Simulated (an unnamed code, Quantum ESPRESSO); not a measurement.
**ScBi (Fm-3m): zone-centre phonons**

Aim: the zone-centre modes of ScBi (Fm-3m).

Calculated with Quantum ESPRESSO 7.5; DFT PBEsol, scalar-relativistic, plane waves, PseudoDojo norm-conserving pseudopotentials.

### 1. The starting structure

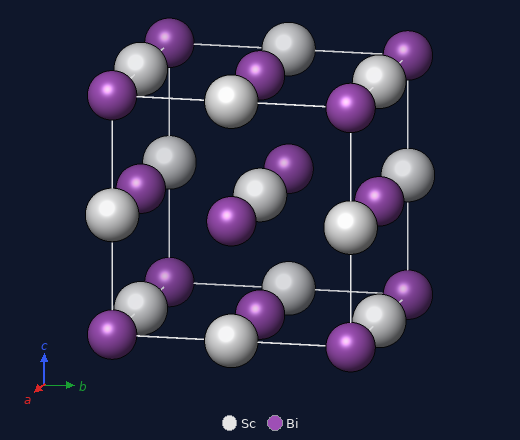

Start, viewed slightly off an axis; scandium white, bismuth purple. This picture shows the conventional cell, with its axes. Some periodic images of atoms are drawn too.

### 2. A first look

A cheap run with smearing and empty bands tells whether the crystal has a gap, which decides between fixed occupations and smearing later on.

probe.in reads:

```
&control
   calculation = 'scf'
   prefix = 'x'
   outdir = './tmp'
   pseudo_dir = './pseudo'
   tprnfor = .true.
   tstress = .true.
   verbosity = 'high'
/
&system
   ibrav = 0
   nat = 2
   ntyp = 2
   ecutwfc = 78.0
   occupations = 'smearing'
   smearing = 'gaussian'
   degauss = 0.01
/
&electrons
   conv_thr = 1.0d-07
   mixing_beta = 0.7
   electron_maxstep = 100
/
ATOMIC_SPECIES
 Sc     44.9559  Sc.upf
 Bi    208.9804  Bi.upf
CELL_PARAMETERS angstrom
    -3.012097320    0.000000000    3.012097320
     0.000000000    3.012097320    3.012097320
    -3.012097320    3.012097320    0.000000000
ATOMIC_POSITIONS crystal
 Sc     0.500000000   0.500000000   0.500000000
 Bi     0.000000000   0.000000000   0.000000000
K_POINTS automatic
 6 6 6 0 0 0
```

Started as:

```console
> OMP_NUM_THREADS=1 mpirun -n 4 pw.x -nk 4 -in probe.in > probe.out
```

The program printed:

```text
[banners, grids, parts of the stress and lines that vanish by symmetry left out]
Program PWSCF v.7.5
     Message from routine setup:
     using ibrav=0 with symmetry is DISCOURAGED, use correct ibrav instead
[...]
kinetic-energy cutoff     =      78.0000  Ry
     charge density cutoff     =     312.0000  Ry
     scf convergence threshold =      1.0E-07
[...]
Exchange-correlation= PBESOL
                           (   1   4  10   8   0   0   0)
[...]
48 Sym. Ops., with inversion, found
[...]
(     0          1          0      )
                  (     0          0          1      )
[...]
(  0.0000000  1.0000000  0.0000000 )
                  ( -0.0000000 -0.0000000  1.0000000 )
[...]
(     1          0         -1      )
                  (     0          0         -1      )
[...]
( -0.0000000 -1.0000000 -0.0000000 )
[...]
(     0          1         -1      )
                  (     0          1          0      )
[...]
( -1.0000000  0.0000000  0.0000000 )
                  (  0.0000000  1.0000000 -0.0000000 )
[...]
number of k points=    16  Gaussian smearing, width (Ry)=  0.0100
[...]
End of self-consistent calculation
[...]
the Fermi energy is    10.5964 ev
!    total energy              =    -260.61583438 Ry
[...]
convergence has been achieved in   7 iterations
[...]
atom    1 type  1   force =     0.00000000    0.00000000   -0.00000000
     atom    2 type  2   force =    -0.00000000   -0.00000000    0.00000000
[...]
Total force =     0.000000     Total SCF correction =     0.000000
[...]
total   stress  (Ry/bohr**3)                   (kbar)     P=      -24.67
[...]
XML data file, charge density, pseudopotentials, collected wavefunctions

   JOB DONE.
```

The job ended after 10 s (4 MPI ranks of Arm Neoverse N1, shared host; 40 s of CPU time).

This step gave:

```yaml
volume_per_atom: 27.33 Å³
pressure: -2.467 GPa
gap_on_the_k_mesh: 0 eV
```

No gap opens on this mesh, so smearing is kept; the start stands at -2.5 GPa.

### 3. Relaxation

The harmonic expansion starts where the forces on the atoms vanish, and stress shifts the frequencies, so cell and atoms are relaxed with tight thresholds.

relax.in reads:

```
&control
   calculation = 'vc-relax'
   prefix = 'x'
   outdir = './tmp'
   pseudo_dir = './pseudo'
   tprnfor = .true.
   tstress = .true.
   forc_conv_thr = 2.0d-05
   etot_conv_thr = 1.0d-07
   nstep = 40
/
&system
   ibrav = 0
   nat = 2
   ntyp = 2
   ecutwfc = 78.0
   occupations = 'smearing'
   smearing = 'mv'
   degauss = 0.02
/
&electrons
   conv_thr = 1.0d-11
   mixing_beta = 0.7
   electron_maxstep = 100
/
&ions
/
&cell
   press_conv_thr = 0.1
/
ATOMIC_SPECIES
 Sc     44.9559  Sc.upf
 Bi    208.9804  Bi.upf
CELL_PARAMETERS angstrom
    -3.012097320    0.000000000    3.012097320
     0.000000000    3.012097320    3.012097320
    -3.012097320    3.012097320    0.000000000
ATOMIC_POSITIONS crystal
 Sc     0.500000000   0.500000000   0.500000000
 Bi     0.000000000   0.000000000   0.000000000
K_POINTS automatic
 10 10 10 0 0 0
```

Started as:

```console
> OMP_NUM_THREADS=1 mpirun -n 4 pw.x -nk 4 -in relax.in > relax.out
```

The program printed:

```text
[banners, grids, parts of the stress and lines that vanish by symmetry left out]
[banner, memory and clock lines left out]
Program PWSCF v.7.5

[...]
kinetic-energy cutoff     =      78.0000  Ry
     charge density cutoff     =     312.0000  Ry
     scf convergence threshold =      1.0E-11
[...]
energy convergence thresh.=      1.0E-07
     force convergence thresh. =      2.0E-05
     press convergence thresh. =      1.0E-01
     Exchange-correlation= PBESOL
                           (   1   4  10   8   0   0   0)
[...]
48 Sym. Ops., with inversion, found
[...]
number of k points=    47  Marzari-Vanderbilt smearing, width (Ry)=  0.0200
[...]
End of self-consistent calculation
[...]
the Fermi energy is    10.7247 ev
!    total energy              =    -260.61621742 Ry
[...]
convergence has been achieved in  10 iterations
[...]
atom    1 type  1   force =     0.00000000    0.00000000    0.00000000
     atom    2 type  2   force =     0.00000000    0.00000000    0.00000000
     Total force =     0.000000     Total SCF correction =     0.000000
[...]
total   stress  (Ry/bohr**3)                   (kbar)     P=      -24.91
[...]
number of bfgs steps    =   0
[...]
CELL_PARAMETERS (angstrom)
[...]
ATOMIC_POSITIONS (crystal)
Sc               0.5000000000        0.5000000000        0.5000000000
Bi               0.0000000000        0.0000000000        0.0000000000
[...]
New effective cutoffs (rho, wfc):  314.59   78.66
[...]
End of self-consistent calculation
[...]
the Fermi energy is    10.9008 ev
!    total energy              =    -260.61689647 Ry
[...]
convergence has been achieved in   8 iterations
[...]
atom    1 type  1   force =    -0.00000000    0.00000000   -0.00000000
     atom    2 type  2   force =     0.00000000    0.00000000    0.00000000
     Total force =     0.000000     Total SCF correction =     0.000000
[...]
total   stress  (Ry/bohr**3)                   (kbar)     P=      -17.83
[...]
number of bfgs steps    =   1
[...]
CELL_PARAMETERS (angstrom)
[...]
ATOMIC_POSITIONS (crystal)
Sc               0.5000000000        0.5000000000        0.5000000000
Bi               0.0000000000        0.0000000000        0.0000000000
[...]
New effective cutoffs (rho, wfc):  318.64   79.67
[...]
End of self-consistent calculation
[...]
the Fermi energy is    11.1702 ev
!    total energy              =    -260.61747140 Ry
[...]
convergence has been achieved in  10 iterations
[...]
atom    1 type  1   force =    -0.00000000   -0.00000000   -0.00000000
     atom    2 type  2   force =     0.00000000    0.00000000   -0.00000000
     Total force =     0.000000     Total SCF correction =     0.000000
[...]
total   stress  (Ry/bohr**3)                   (kbar)     P=       -6.40
[...]
number of bfgs steps    =   2
[...]
CELL_PARAMETERS (angstrom)
[...]
ATOMIC_POSITIONS (crystal)
[...]
New effective cutoffs (rho, wfc):  320.90   80.24
[...]
End of self-consistent calculation
[...]
the Fermi energy is    11.3210 ev
!    total energy              =    -260.61755013 Ry
[...]
convergence has been achieved in  10 iterations
[...]
atom    1 type  1   force =    -0.00000000   -0.00000000    0.00000000
     atom    2 type  2   force =     0.00000000    0.00000000   -0.00000000
     Total force =     0.000000     Total SCF correction =     0.000000
[...]
total   stress  (Ry/bohr**3)                   (kbar)     P=        0.32
[...]
number of bfgs steps    =   3
[...]
CELL_PARAMETERS (angstrom)
[...]
ATOMIC_POSITIONS (crystal)
[...]
New effective cutoffs (rho, wfc):  320.80   80.21
[...]
End of self-consistent calculation
[...]
the Fermi energy is    11.3139 ev
!    total energy              =    -260.61755032 Ry
[...]
convergence has been achieved in   9 iterations
[...]
atom    1 type  1   force =     0.00000000    0.00000000    0.00000000
     atom    2 type  2   force =    -0.00000000   -0.00000000   -0.00000000
     Total force =     0.000000     Total SCF correction =     0.000000
[...]
total   stress  (Ry/bohr**3)                   (kbar)     P=       -0.01
[...]
number of bfgs steps    =   4
[...]
small trust_radius: resetting bfgs history
[...]
CELL_PARAMETERS (angstrom)
[...]
ATOMIC_POSITIONS (crystal)
[...]
New effective cutoffs (rho, wfc):  320.80   80.21
[...]
End of self-consistent calculation
[...]
the Fermi energy is    11.3140 ev
!    total energy              =    -260.61755032 Ry
[...]
convergence has been achieved in   3 iterations
[...]
atom    1 type  1   force =    -0.00000000   -0.00000000    0.00000000
     atom    2 type  2   force =     0.00000000    0.00000000   -0.00000000
     Total force =     0.000000     Total SCF correction =     0.000000
[...]
total   stress  (Ry/bohr**3)                   (kbar)     P=       -0.00
[...]
bfgs converged in   6 scf cycles and   5 bfgs steps
[...]
End of BFGS Geometry Optimization
     Final enthalpy           =    -260.6175503160 Ry
     File ./tmp/x.bfgs deleted, as requested
[...]
CELL_PARAMETERS (angstrom)
[...]
ATOMIC_POSITIONS (crystal)
Sc               0.5000000000        0.5000000000        0.5000000000
Bi              -0.0000000000       -0.0000000000        0.0000000000
[...]
Final scf calculation at the relaxed structure.
[...]
kinetic-energy cutoff     =      78.0000  Ry
     charge density cutoff     =     312.0000  Ry
     scf convergence threshold =      1.0E-13
[...]
press convergence thresh. =      1.0E-01
     Exchange-correlation= PBESOL
                           (   1   4  10   8   0   0   0)
[...]
48 Sym. Ops., with inversion, found
[...]
number of k points=    47  Marzari-Vanderbilt smearing, width (Ry)=  0.0200
[...]
c_bands:  1 eigenvalues not converged
[...]
End of self-consistent calculation
[...]
the Fermi energy is    11.3140 ev
!    total energy              =    -260.61753866 Ry
[...]
convergence has been achieved in  12 iterations
[...]
atom    1 type  1   force =    -0.00000000   -0.00000000   -0.00000000
     atom    2 type  2   force =     0.00000000   -0.00000000    0.00000000
     Total force =     0.000000     Total SCF correction =     0.000000
[...]
total   stress  (Ry/bohr**3)                   (kbar)     P=       -0.09
[...]
XML data file, charge density, pseudopotentials, collected wavefunctions
```

It took 3.3 min on 4 MPI ranks; 13 min of CPU time.

Step by step:

```tsv
step	energy less that of the first step (eV)	largest force (eV/Å)	pressure (GPa)	volume (Å³)
1	0.0000	0.0000	-2.49	54.66
2	-0.0092	0.0000	-1.78	53.96
3	-0.0171	0.0000	-0.64	52.94
4	-0.0181	0.0000	0.03	52.38
5	-0.0181	0.0000	0.00	52.41
6	-0.0181	0.0000	0.00	52.41
7	-0.0180	0.0000	-0.01	52.41
```

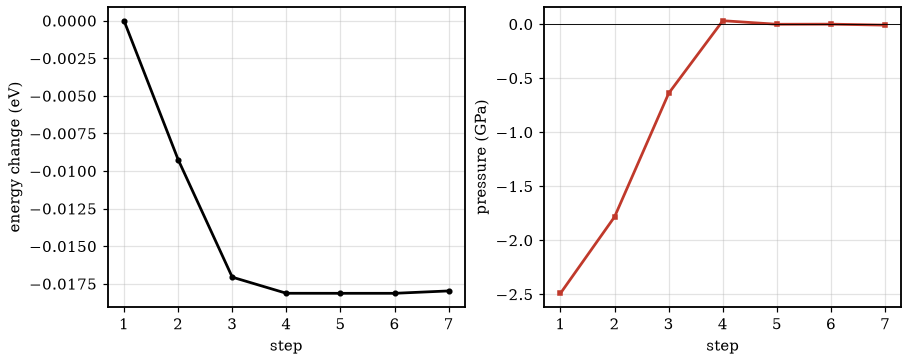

Energy and pressure along the relaxation.

```tsv
conventional cell, symmetrised	before	after	change
a (Å)	6.024	5.940	-1.4 %
b (Å)	6.024	5.940	-1.4 %
c (Å)	6.024	5.940	-1.4 %
volume (Å³/atom)	27.33	26.20	-4.1 %
```

The relaxed structure:

```
CELL_PARAMETERS angstrom
-2.97019 0.00000 2.97019
0.00000 2.97019 2.97019
-2.97019 2.97019 0.00000
ATOMIC_POSITIONS crystal
Sc 0.50000 0.50000 0.50000
Bi 0.00000 0.00000 0.00000
```

The last row of the table of steps is pw.x's closing run on a basis chosen anew for the final cell, so its energy can jump.

Numbers from this step:

```
volume per atom : 26.20 Å³
pressure        : -0.009 GPa
```

The volume changes by -4.1 % from the cell with which this run began.

### 4. Ground state

The response is built on this ground state, so it is converged far tighter than an energy would need. Smearing stays on, as the first look found no gap above 0.3 eV.

scf.in reads:

```
&control
   calculation = 'scf'
   prefix = 'x'
   outdir = './tmp'
   pseudo_dir = './pseudo'
   tprnfor = .true.
   tstress = .true.
/
&system
   ibrav = 0
   nat = 2
   ntyp = 2
   ecutwfc = 78.0
   occupations = 'smearing'
   smearing = 'mv'
   degauss = 0.02
/
&electrons
   conv_thr = 1.0d-12
   mixing_beta = 0.7
   electron_maxstep = 100
/
ATOMIC_SPECIES
 Sc     44.9559  Sc.upf
 Bi    208.9804  Bi.upf
CELL_PARAMETERS angstrom
    -2.970194678    0.000000000    2.970194678
     0.000000000    2.970194678    2.970194678
    -2.970194678    2.970194678    0.000000000
ATOMIC_POSITIONS crystal
 Sc     0.500000000   0.500000000   0.500000000
 Bi     0.000000000   0.000000000   0.000000000
K_POINTS automatic
 10 10 10 0 0 0
```

Started as:

```console
> OMP_NUM_THREADS=1 mpirun -n 4 pw.x -nk 4 -in scf.in > scf.out
```

The program printed:

```text
[banners, grids, parts of the stress and lines that vanish by symmetry left out]
[banner, memory and clock lines left out]
Program PWSCF v.7.5

[...]
kinetic-energy cutoff     =      78.0000  Ry
     charge density cutoff     =     312.0000  Ry
     scf convergence threshold =      1.0E-12
[...]
Exchange-correlation= PBESOL
                           (   1   4  10   8   0   0   0)
[...]
48 Sym. Ops., with inversion, found
[...]
number of k points=    47  Marzari-Vanderbilt smearing, width (Ry)=  0.0200
[...]
End of self-consistent calculation
[...]
the Fermi energy is    11.3140 ev
!    total energy              =    -260.61753866 Ry
[...]
convergence has been achieved in  10 iterations
[...]
atom    1 type  1   force =     0.00000000   -0.00000000    0.00000000
     atom    2 type  2   force =     0.00000000    0.00000000    0.00000000
     Total force =     0.000000     Total SCF correction =     0.000000
[...]
total   stress  (Ry/bohr**3)                   (kbar)     P=       -0.08
[...]
XML data file, charge density, pseudopotentials, collected wavefunctions
```

Wall time 34 s (4 MPI ranks); 2.3 min of CPU time.

Read from the output:

```
pressure : -0.008 GPa
```

The cell stands at -0.008 GPa, close enough for phonons.

### 5. Zone-centre response

At q = 0 one unit cell holds all displacements; symmetry groups them into irreducible representations that are solved one by one. With smeared occupations no response to a homogeneous field can be asked.

ph.in reads:

```
phonons
&inputph
   prefix = 'x'
   outdir = './tmp'
   fildyn = 'g.dyn'
   tr2_ph = 1.0d-18
   alpha_mix(1) = 0.4
   nmix_ph = 8
/
0.000000000 0.000000000 0.000000000
```

Started as:

```console
> OMP_NUM_THREADS=1 mpirun -n 4 ph.x -nk 4 -in ph.in > ph.out
```

The program printed:

```text
[banners, grids, parts of the stress and lines that vanish by symmetry left out]
[banner, memory and clock lines left out]
Program PHONON v.7.5

     ./tmp/x.save/

     IMPORTANT: XC functional enforced from input :
     Exchange-correlation= PBESOL
                           (   1   4  10   8   0   0   0)
     Any further DFT definition will be discarded
     Please, verify this is what you really want

     G-vector sticks info

     Reading collected, re-writing distributed wavefunctions in ./tmp/

     Number and degeneracy of irreps per q-point
       N         xq(1)         xq(2)         xq(3)   N irreps
       1   0.000000000   0.000000000   0.000000000       2
        3   3

     Calculation of q =    0.0000000   0.0000000   0.0000000

     phonons

     bravais-lattice index     =            0
     lattice parameter (alat)  =       7.9378  a.u.
     unit-cell volume          =     353.6563 (a.u.)^3
     number of atoms/cell      =            2
     number of atomic types    =            2
     kinetic-energy cut-off    =      78.0000  Ry
     charge density cut-off    =     312.0000  Ry
     convergence threshold     =      1.0E-18
     beta                      =       0.4000
     number of iterations used =            8
     Exchange-correlation= PBESOL
                           (   1   4  10   8   0   0   0)

     celldm(1)=    7.93777  celldm(2)=    0.00000  celldm(3)=    0.00000
     celldm(4)=    0.00000  celldm(5)=    0.00000  celldm(6)=    0.00000

     crystal axes: (cart. coord. in units of alat)
               a(1) = ( -0.7071  0.0000  0.7071 )
               a(2) = (  0.0000  0.7071  0.7071 )
               a(3) = ( -0.7071  0.7071  0.0000 )

     reciprocal axes: (cart. coord. in units 2 pi/alat)
               b(1) = ( -0.7071 -0.7071  0.7071 )
               b(2) = (  0.7071  0.7071  0.7071 )
               b(3) = ( -0.7071  0.7071 -0.7071 )

     Atoms inside the unit cell:

     Cartesian axes

     site n.  atom      mass           positions (alat units)
        1  Sc     44.9559   tau(    1) = (   -0.70711    0.70711    0.70711  )
        2  Bi    208.9804   tau(    2) = (    0.00000    0.00000    0.00000  )

     Computing dynamical matrix for
                    q = (   0.0000000   0.0000000   0.0000000 )

     49 Sym.Ops. (with q -> -q+G )

     G cutoff =  497.9577  (  32935 G-vectors)     FFT grid: ( 45, 45, 45)

     number of k points=    47  Marzari-Vanderbilt smearing, width (Ry)=  0.0200
                       cart. coord. in units 2pi/alat
        k(    1) = (   0.0000000   0.0000000   0.0000000), wk =   0.0020000
        k(    2) = (  -0.0707107   0.0707107  -0.0707107), wk =   0.0160000
        k(    3) = (  -0.1414214   0.1414214  -0.1414214), wk =   0.0160000
        [... further k-points left out ...]

     PseudoPot. # 1 for Sc read from file:
     ./pseudo/Sc.upf
     Pseudo is Norm-conserving + core correction, Zval = 11.0
     Using radial grid of 1642 points,  6 beta functions with:
                l(1) =   0
                l(2) =   0
                l(3) =   1
                l(4) =   1
                l(5) =   2
                l(6) =   2

     PseudoPot. # 2 for Bi read from file:
     ./pseudo/Bi.upf
     Pseudo is Norm-conserving + core correction, Zval = 15.0
     Using radial grid of 1472 points,  6 beta functions with:
                l(1) =   0
                l(2) =   0
                l(3) =   1
                l(4) =   1
                l(5) =   2
                l(6) =   2

     Mode symmetry, O_h (m-3m)  point group:

     Atomic displacements:
     There are    2 irreducible representations

     Representation     1      3 modes -  To be done

     Representation     2      3 modes -  To be done

     Alpha used in Ewald sum =   2.8000

     Representation #   1 modes #   1   2   3

     Self-consistent Calculation
      thresh= 1.000E-02 alpha_mix =  0.400 |ddv_scf|^2 =  2.009E-06
      thresh= 1.417E-04 alpha_mix =  0.400 |ddv_scf|^2 =  2.684E-08
      thresh= 1.638E-05 alpha_mix =  0.400 |ddv_scf|^2 =  1.446E-09
      thresh= 3.803E-06 alpha_mix =  0.400 |ddv_scf|^2 =  7.646E-11
      thresh= 8.744E-07 alpha_mix =  0.400 |ddv_scf|^2 =  5.300E-12
      thresh= 2.302E-07 alpha_mix =  0.400 |ddv_scf|^2 =  5.925E-14
      thresh= 2.434E-08 alpha_mix =  0.400 |ddv_scf|^2 =  1.363E-14
      thresh= 1.168E-08 alpha_mix =  0.400 |ddv_scf|^2 =  3.162E-16
      thresh= 1.778E-09 alpha_mix =  0.400 |ddv_scf|^2 =  1.039E-18
      thresh= 1.019E-10 alpha_mix =  0.400 |ddv_scf|^2 =  2.909E-19

     End of self-consistent calculation

     Convergence has been achieved

     Representation #   2 modes #   4   5   6

     Self-consistent Calculation
      thresh= 1.000E-02 alpha_mix =  0.400 |ddv_scf|^2 =  1.224E-06
      thresh= 1.106E-04 alpha_mix =  0.400 |ddv_scf|^2 =  4.366E-08
      thresh= 2.089E-05 alpha_mix =  0.400 |ddv_scf|^2 =  1.316E-09
      thresh= 3.628E-06 alpha_mix =  0.400 |ddv_scf|^2 =  1.549E-10
      thresh= 1.244E-06 alpha_mix =  0.400 |ddv_scf|^2 =  3.732E-12
      thresh= 1.932E-07 alpha_mix =  0.400 |ddv_scf|^2 =  3.560E-14
      thresh= 1.887E-08 alpha_mix =  0.400 |ddv_scf|^2 =  7.499E-15
      thresh= 8.660E-09 alpha_mix =  0.400 |ddv_scf|^2 =  9.027E-17
      thresh= 9.501E-10 alpha_mix =  0.400 |ddv_scf|^2 =  6.652E-19

     End of self-consistent calculation

     Convergence has been achieved

     Number of q in the star =    1
     List of q in the star:
          1   0.000000000   0.000000000   0.000000000

     Diagonalizing the dynamical matrix

     q = (    0.000000000   0.000000000   0.000000000 )

 **************************************************************************
     freq (    1) =      -0.112812 [THz] =      -3.763020 [cm-1]
     freq (    2) =      -0.112812 [THz] =      -3.763020 [cm-1]
     freq (    3) =      -0.112812 [THz] =      -3.763020 [cm-1]
     freq (    4) =       5.814344 [THz] =     193.945649 [cm-1]
     freq (    5) =       5.814344 [THz] =     193.945649 [cm-1]
     freq (    6) =       5.814344 [THz] =     193.945649 [cm-1]
 **************************************************************************

     Mode symmetry, O_h (m-3m)  point group:

     freq (   1-   3) =         -3.8  [cm-1]   --> T_1u G_15  G_4- I
     freq (   4-   6) =        193.9  [cm-1]   --> T_1u G_15  G_4- I
```

The job ended after 9.9 min (4 MPI ranks; 39 min of CPU time).

Numbers from this step:

```
largest acoustic frequency at the zone centre before the sum rule : -3.76 cm⁻¹
highest optical zone-centre mode (no LO-TO term)                  : 193.9 cm⁻¹
lowest optical zone-centre mode                                   : 193.9 cm⁻¹
```

The acoustic modes at Γ come out as far as 3.8 cm⁻¹ from zero, where they should vanish, a small numerical error.

(Part 1 of 2 ends here.)

[Host names and launcher messages were left out of these logs when they were recorded.]

[Logs are printed without paths, hosts, clocks, repeated set-up lines and the standing remarks that a program may print on its own settings, such as how far it seeks lower states.]

[Hosts, paths, dates, database ids (printed as entryN), source tags and the programs' standing remarks are cut or masked in the printed files.]
